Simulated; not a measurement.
# Optical absorption of PbBi₂Te₂S₂ by PBE, r²SCAN and LDA

PbBi₂Te₂S₂, trigonal, space group R3̄m (No. 166), with a = 4.270 Å and c = 40.413 Å. The same cell was run with PBE, r²SCAN and LDA on 6 × 6 × 6 k-points, for independent particles. The plot shows ε₂ for a field across the optic axis.

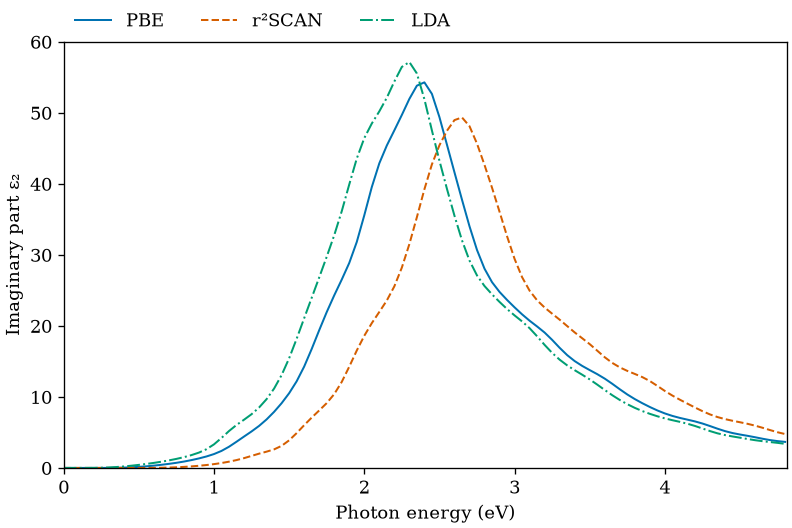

| functional | smallest vertical gap (eV) | ε∞, field across the optic axis | one peak of ε₂ (eV) |
| --- | --- | --- | --- |
| PBE | 0.33 | 22.43 | 2.4 |
| r²SCAN | 0.58 | 18.64 | 2.6 |
| LDA | 0.23 | 24.74 | 2.3 |

r²SCAN opens the widest vertical gap, 0.58 eV, 0.35 eV more than LDA, and has the lowest ε∞. Small bumps can be left over from the k-mesh. Local fields are left out. These functionals as a rule give too small a gap, while the missing spin–orbit coupling, sizeable for Bi, Pb and Te, as a rule widens it.

Values given without a source come from calculations.

What the underlying runs cost (SCF and optical response, Bi2Te2PbS2, 7 atoms, k-mesh 6×6×6, dense mesh 6×6×6), all on 4 threads of Arm Neoverse V2, shared host:

| level | cutoff | wall time |
| --- | --- | --- |
| PBE | 420 eV | 3 min |
| LDA | 420 eV | 5.8 min |
| r2SCAN | 500 eV | 3.8 min |
